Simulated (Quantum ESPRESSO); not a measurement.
# Run report: NiO2, relaxation of cell and atoms (part 1 of 2)

The run: relaxation of cell and atoms of NiO2 (P-3m1, 3 atoms in the cell). Method and program: Kohn-Sham DFT of a periodic cell, PBEsol, GBRV 1.5 PBEsol, spin-polarised (Quantum ESPRESSO 7.5).

The structure derives from a Materials Project entry.

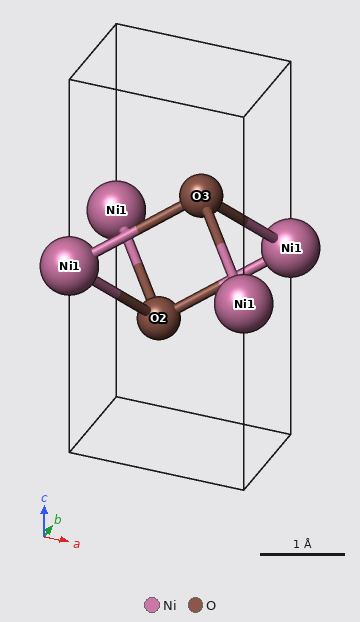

*The input geometry (ball-and-stick view of the cell of the calculation, seen slightly off an axis; atoms are numbered from 1 in the order of the input).*

Near neighbours in the crystal (not all of them lie inside the picture): Ni has 6 O at 1.88 Å; O has 3 Ni at 1.88 Å.

### Results in brief

- outcome: converged
- space group (tolerance 0.01 Å): P-3m1 (164)
- electrons treated: 30
- free energy: −5543.1978 eV
- Fermi energy: 7.633 eV
- gap on the k-point mesh: 1.34 eV
- net moment of the cell: 0.00 μB
- integrated absolute moment: 0.00 μB
- pressure: 0.01 GPa
- final volume: 31.41 Å³
- largest force (length of the vector) at the end: 0.001 eV/Å
- final cell: a = 2.789 Å, b = 2.789 Å, c = 4.662 Å, α = 90.00°, β = 90.00°, γ = 120.00°
- hardware: 2 threads of Intel Xeon @ 2.50GHz (Skylake/Cascade Lake), 189 GiB of memory available, shared host
- wall time: 7.2 min (CPU time 11 min)
- peak memory: 0.26 GiB

Points of doubt noted for this run: coarse mesh. Semilocal DFT without U tends to delocalise the d electrons of such compounds and to underestimate the gap.

### The input
```
&CONTROL
  calculation = 'vc-relax'
  prefix = 'pwscf'
  outdir = './tmp'
  pseudo_dir = './pseudo'
  tprnfor = .true.
  tstress = .true.
  disk_io = 'low'
  nstep = 40
  forc_conv_thr = 0.0004
  etot_conv_thr = 1d-05
/
&SYSTEM
  ibrav = 0
  nat = 3
  ntyp = 2
  ecutwfc = 45
  ecutrho = 360
  nbnd = 25
  occupations = 'smearing'
  smearing = 'fd'
  degauss = 0.00367493
  nspin = 2
  starting_magnetization(1) = 0.0556
  starting_magnetization(2) = 0
/
&ELECTRONS
  conv_thr = 6d-10
  electron_maxstep = 120
  mixing_beta = 0.3
/
&IONS
  ion_dynamics = 'bfgs'
/
&CELL
  cell_dynamics = 'bfgs'
  press = 0
  press_conv_thr = 0.3
/
ATOMIC_SPECIES
Ni    58.6934 ni_pbesol_v1.4.uspp.F.UPF
O     15.9990 o_pbesol_v1.2.uspp.F.UPF
CELL_PARAMETERS angstrom
   2.7987818650    0.0000000000    0.0000000000
  -1.3993909325    2.4238161948    0.0000000000
   0.0000000000    0.0000000000    4.6182730000
ATOMIC_POSITIONS angstrom
Ni     0.0000000000    0.0000000000    2.3091365000
O     -0.0000000001    1.6158774633    1.3575921494
O      1.3993909326    0.8079387315    3.2606808506
K_POINTS automatic
5 5 3 0 0 0
```

Run as:
```bash
OMP_NUM_THREADS=1 mpirun -n 2 pw.x -nk 2 -in pw.in > pw.out
```

### Output
```
This program is part of the open-source Quantum ESPRESSO suite
     for quantum simulation of materials; please cite
         "P. Giannozzi et al., J. Phys.:Condens. Matter 21 395502 (2009);
         "P. Giannozzi et al., J. Phys.:Condens. Matter 29 465901 (2017);
         "P. Giannozzi et al., J. Chem. Phys. 152 154105 (2020);
          URL
     in publications or presentations arising from this work. More details at

     Message from routine setup:
     using ibrav=0 with symmetry is DISCOURAGED, use correct ibrav instead

     K-points division:     npool     =       2
     Subspace diagonalization in iterative solution of the eigenvalue problem:
     a serial algorithm will be used

     G-vector sticks info
     --------------------
     sticks:   dense  smooth     PW     G-vecs:    dense   smooth      PW
     Sum         685     349    109                24377     8677    1521

     Using Slab Decomposition

     bravais-lattice index     =            0
     lattice parameter (alat)  =       5.2889  a.u.
     unit-cell volume          =     211.4194 (a.u.)^3
     number of atoms/cell      =            3
     number of atomic types    =            2
     number of electrons       =        30.00
     number of Kohn-Sham states=           25
     kinetic-energy cutoff     =      45.0000  Ry
     charge density cutoff     =     360.0000  Ry
     scf convergence threshold =      6.0E-10
     mixing beta               =       0.3000
     number of iterations used =            8  plain     mixing
     energy convergence thresh.=      1.0E-05
     force convergence thresh. =      4.0E-04
     press convergence thresh. =      3.0E-01
     Exchange-correlation= SLA  PW   PSX  PSC
                           (   1   4  10   8   0   0   0)
     nstep                     =           40

     celldm(1)=   5.288931  celldm(2)=   0.000000  celldm(3)=   0.000000
     celldm(4)=   0.000000  celldm(5)=   0.000000  celldm(6)=   0.000000

     crystal axes: (cart. coord. in units of alat)
               a(1) = (   1.000000   0.000000   0.000000 )
               a(2) = (  -0.500000   0.866025   0.000000 )
               a(3) = (   0.000000   0.000000   1.650101 )

     reciprocal axes: (cart. coord. in units 2 pi/alat)
               b(1) = (  1.000000  0.577350 -0.000000 )
               b(2) = (  0.000000  1.154701  0.000000 )
               b(3) = (  0.000000 -0.000000  0.606023 )

     PseudoPot. # 1 for Ni read from file:
     ni_pbesol_v1.4.uspp.F.UPF
     Pseudo is Ultrasoft + core correction, Zval = 18.0
     Generated by new atomic code, or converted to UPF format
     Using radial grid of  865 points,  6 beta functions with:
                l(1) =   0
                l(2) =   0
                l(3) =   1
                l(4) =   1
                l(5) =   2
                l(6) =   2
     Q(r) pseudized with 10 coefficients,  rinner =    0.980   0.980   0.980
                                                       0.980   0.980

     PseudoPot. # 2 for O  read from file:
     o_pbesol_v1.2.uspp.F.UPF
     Pseudo is Ultrasoft + core correction, Zval =  6.0
     Generated by new atomic code, or converted to UPF format
     Using radial grid of  737 points,  5 beta functions with:
                l(1) =   0
                l(2) =   0
                l(3) =   1
                l(4) =   1
                l(5) =   2
     Q(r) pseudized with  8 coefficients,  rinner =    0.900   0.900   0.900
                                                       0.900   0.900

     atomic species   valence    mass     pseudopotential
     Ni               18.00    58.69340     Ni( 1.00)
     O                 6.00    15.99900     O ( 1.00)

     Starting magnetic structure
     atomic species   magnetization
     Ni              0.056
     O               0.000

     12 Sym. Ops., with inversion, found

   Cartesian axes

     site n.     atom                  positions (alat units)
         1        Ni     tau(   1) = (   0.0000000   0.0000000   0.8250505  )
         2        O      tau(   2) = (  -0.0000000   0.5773503   0.4850654  )
         3        O      tau(   3) = (   0.5000000   0.2886751   1.1650357  )

     number of k points=    12  Fermi-Dirac smearing, width (Ry)=  0.0037
                       cart. coord. in units 2pi/alat
        k(    1) = (   0.0000000   0.0000000   0.0000000), wk =   0.0133333
        k(    2) = (   0.0000000   0.0000000   0.2020078), wk =   0.0266667
        k(    3) = (   0.0000000   0.2309401   0.0000000), wk =   0.0800000
        k(    4) = (   0.0000000   0.2309401   0.2020078), wk =   0.0800000
        k(    5) = (   0.0000000   0.4618802   0.0000000), wk =   0.0800000
        k(    6) = (   0.0000000   0.4618802   0.2020078), wk =   0.0800000
        k(    7) = (   0.2000000   0.3464102   0.0000000), wk =   0.0800000
        k(    8) = (   0.2000000   0.3464102   0.2020078), wk =   0.1600000
        k(    9) = (   0.2000000   0.5773503   0.0000000), wk =   0.0800000
        k(   10) = (   0.2000000   0.5773503   0.2020078), wk =   0.1600000
        k(   11) = (   0.0000000   0.2309401  -0.2020078), wk =   0.0800000
        k(   12) = (   0.0000000   0.4618802  -0.2020078), wk =   0.0800000

     Dense  grid:    24377 G-vectors     FFT dimensions: (  32,  32,  54)

     Smooth grid:     8677 G-vectors     FFT dimensions: (  24,  24,  40)

     Check: negative core charge=   -0.000004
     Generating pointlists ...
     new r_m :   0.2764 (alat units)  1.4618 (a.u.) for type    1
     new r_m :   0.2764 (alat units)  1.4618 (a.u.) for type    2

     Initial potential from superposition of free atoms

     starting charge      28.0000, renormalised to      30.0000
     Starting wfcs are   21 randomized atomic wfcs +    4 random wfcs

     Self-consistent Calculation

     iteration #  1     ecut=    45.00 Ry     beta= 0.30
     Davidson diagonalization with overlap
     ethr =  1.00E-02,  avg # of iterations =  6.1

     total energy              =    -396.10401262 Ry
     estimated scf accuracy    <      33.04529357 Ry

     total magnetization       =     0.47 Bohr mag/cell
     absolute magnetization    =     0.51 Bohr mag/cell

     iteration #  2     ecut=    45.00 Ry     beta= 0.30
     Davidson diagonalization with overlap
     ethr =  1.00E-02,  avg # of iterations =  3.0

     total energy              =    -406.48392522 Ry
     estimated scf accuracy    <      18.21324854 Ry

     total magnetization       =     0.08 Bohr mag/cell
     absolute magnetization    =     0.08 Bohr mag/cell

     iteration #  3     ecut=    45.00 Ry     beta= 0.30
     Davidson diagonalization with overlap
     ethr =  1.00E-02,  avg # of iterations =  2.0

     total energy              =    -407.00084884 Ry
     estimated scf accuracy    <       1.85901108 Ry

     total magnetization       =     0.03 Bohr mag/cell
     absolute magnetization    =     0.19 Bohr mag/cell

     iteration #  4     ecut=    45.00 Ry     beta= 0.30
     Davidson diagonalization with overlap
     ethr =  6.20E-03,  avg # of iterations =  1.3

     total energy              =    -407.33738950 Ry
     estimated scf accuracy    <       1.09559806 Ry

     total magnetization       =     0.00 Bohr mag/cell
     absolute magnetization    =     0.16 Bohr mag/cell

     iteration #  5     ecut=    45.00 Ry     beta= 0.30
     Davidson diagonalization with overlap
     ethr =  3.65E-03,  avg # of iterations =  1.0

     total energy              =    -407.40597837 Ry
     estimated scf accuracy    <       0.04757369 Ry

     total magnetization       =     0.00 Bohr mag/cell
     absolute magnetization    =     0.19 Bohr mag/cell

     iteration #  6     ecut=    45.00 Ry     beta= 0.30
     Davidson diagonalization with overlap
     ethr =  1.59E-04,  avg # of iterations =  2.5

     total energy              =    -407.37954120 Ry
     estimated scf accuracy    <       0.19744671 Ry

     total magnetization       =     0.00 Bohr mag/cell
     absolute magnetization    =     0.11 Bohr mag/cell

     iteration #  7     ecut=    45.00 Ry     beta= 0.30
     Davidson diagonalization with overlap
     ethr =  1.59E-04,  avg # of iterations =  2.1

     total energy              =    -407.41095340 Ry
     estimated scf accuracy    <       0.05704190 Ry

     total magnetization       =     0.00 Bohr mag/cell
     absolute magnetization    =     0.09 Bohr mag/cell

     iteration #  8     ecut=    45.00 Ry     beta= 0.30
     Davidson diagonalization with overlap
     ethr =  1.59E-04,  avg # of iterations =  1.0

     total energy              =    -407.41675299 Ry
     estimated scf accuracy    <       0.00032691 Ry

     total magnetization       =     0.00 Bohr mag/cell
     absolute magnetization    =     0.04 Bohr mag/cell

     iteration #  9     ecut=    45.00 Ry     beta= 0.30
     Davidson diagonalization with overlap
     ethr =  1.09E-06,  avg # of iterations =  3.2

     total energy              =    -407.41668101 Ry
     estimated scf accuracy    <       0.00173965 Ry

     total magnetization       =     0.00 Bohr mag/cell
     absolute magnetization    =     0.03 Bohr mag/cell

     iteration # 10     ecut=    45.00 Ry     beta= 0.30
     Davidson diagonalization with overlap
     ethr =  1.09E-06,  avg # of iterations =  1.3

     total energy              =    -407.41665266 Ry
     estimated scf accuracy    <       0.00039539 Ry

     total magnetization       =     0.00 Bohr mag/cell
     absolute magnetization    =     0.01 Bohr mag/cell

[... 150 further cycles ...]
     iteration #  8     ecut=    45.00 Ry     beta= 0.30
     Davidson diagonalization with overlap
     ethr =  1.12E-04,  avg # of iterations =  1.0

     total energy              =    -407.41742498 Ry
     estimated scf accuracy    <       0.00074286 Ry

     total magnetization       =     0.00 Bohr mag/cell
     absolute magnetization    =     0.00 Bohr mag/cell

     iteration #  9     ecut=    45.00 Ry     beta= 0.30
     Davidson diagonalization with overlap
     ethr =  2.48E-06,  avg # of iterations =  2.7

     total energy              =    -407.41752364 Ry
     estimated scf accuracy    <       0.00001231 Ry

     total magnetization       =     0.00 Bohr mag/cell
     absolute magnetization    =     0.00 Bohr mag/cell

     iteration # 10     ecut=    45.00 Ry     beta= 0.30
     Davidson diagonalization with overlap
     ethr =  4.10E-08,  avg # of iterations =  2.0

     total energy              =    -407.41752532 Ry
     estimated scf accuracy    <       0.00001240 Ry

     total magnetization       =     0.00 Bohr mag/cell
     absolute magnetization    =     0.00 Bohr mag/cell

     iteration # 11     ecut=    45.00 Ry     beta= 0.30
     Davidson diagonalization with overlap
     ethr =  4.10E-08,  avg # of iterations =  1.0

     total energy              =    -407.41752406 Ry
     estimated scf accuracy    <       0.00000837 Ry

     total magnetization       =     0.00 Bohr mag/cell
     absolute magnetization    =     0.00 Bohr mag/cell

     iteration # 12     ecut=    45.00 Ry     beta= 0.30
     Davidson diagonalization with overlap
     ethr =  2.79E-08,  avg # of iterations =  1.0

     total energy              =    -407.41752496 Ry
     estimated scf accuracy    <          8.7E-09 Ry

     total magnetization       =     0.00 Bohr mag/cell
     absolute magnetization    =     0.00 Bohr mag/cell

     iteration # 13     ecut=    45.00 Ry     beta= 0.30
     Davidson diagonalization with overlap
     ethr =  2.92E-11,  avg # of iterations =  2.6

     total energy              =    -407.41752501 Ry
     estimated scf accuracy    <          4.8E-09 Ry

     total magnetization       =     0.00 Bohr mag/cell
     absolute magnetization    =     0.00 Bohr mag/cell

     iteration # 14     ecut=    45.00 Ry     beta= 0.30
     Davidson diagonalization with overlap
     ethr =  1.61E-11,  avg # of iterations =  1.0

     total energy              =    -407.41752504 Ry
     estimated scf accuracy    <          7.7E-10 Ry

     total magnetization       =     0.00 Bohr mag/cell
     absolute magnetization    =     0.00 Bohr mag/cell

     iteration # 15     ecut=    45.00 Ry     beta= 0.30
     Davidson diagonalization with overlap
     ethr =  2.58E-12,  avg # of iterations =  1.2

     total energy              =    -407.41752505 Ry
     estimated scf accuracy    <          5.4E-11 Ry
```
